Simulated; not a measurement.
# Infrared spectrum of La₂O₃ from first principles

La₂O₃, trigonal, space group P3̄m1 (No. 164); a = 3.883 Å and c = 5.951 Å. The modes were computed with LDA by linear response (a plane-wave cutoff of 420 eV and 6 × 6 × 4 k-points), at the computed lattice constants. Each line is drawn with a width of 12 cm⁻¹, chosen for the plot; the lines are those of transverse modes, and the longitudinal ones of polar modes lie higher.

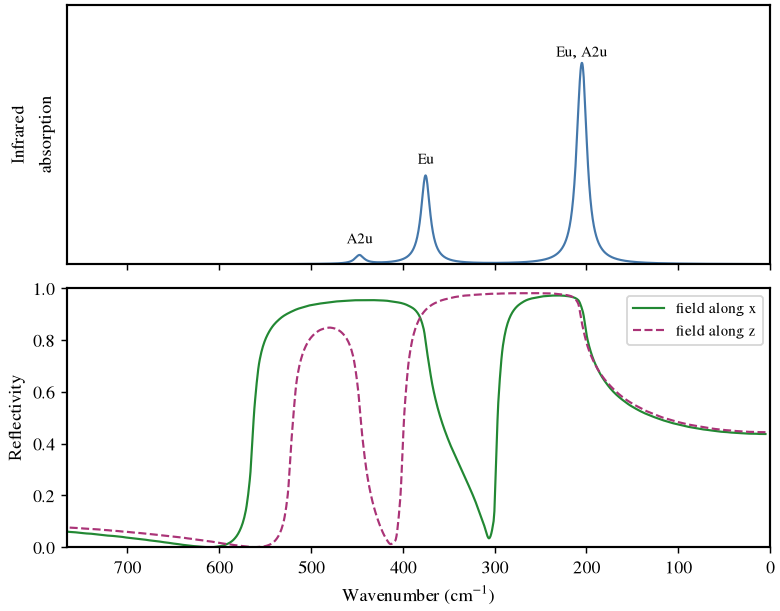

Of the 15 modes at the zone centre three are acoustic. The other 12 lie at eight frequencies. The strongest infrared line is the Eu one at 203.8 cm⁻¹. With the field along x more than 80 % of the light is reflected from about 200 to 290 cm⁻¹ and from about 375 to 550 cm⁻¹: reststrahlen bands. The reflectivity treats each mode as an oscillator whose damping is assumed to be 2 % of its frequency.

| frequency (cm⁻¹) | modes | symmetry | infrared (strongest = 100) |
| --- | --- | --- | --- |
| 107.9 | 2 | Eg | 0 |
| 199.7 | 1 | A1g | 0 |
| 203.8 | 2 | Eu | 100 |
| 207.2 | 1 | A2u | 64 |
| 375.3 | 2 | Eu | 67 |
| 396.9 | 1 | A1g | 0 |
| 407.8 | 2 | Eg | 0 |
| 447.3 | 1 | A2u | 6.5 |

Measured cost: 29 s on 4 threads of Intel Xeon 6975P-C (Granite Rapids), shared host (DFPT phonons, LDA, La2O3, 5 atoms, k-mesh 6×6×4, cutoff 420 eV).
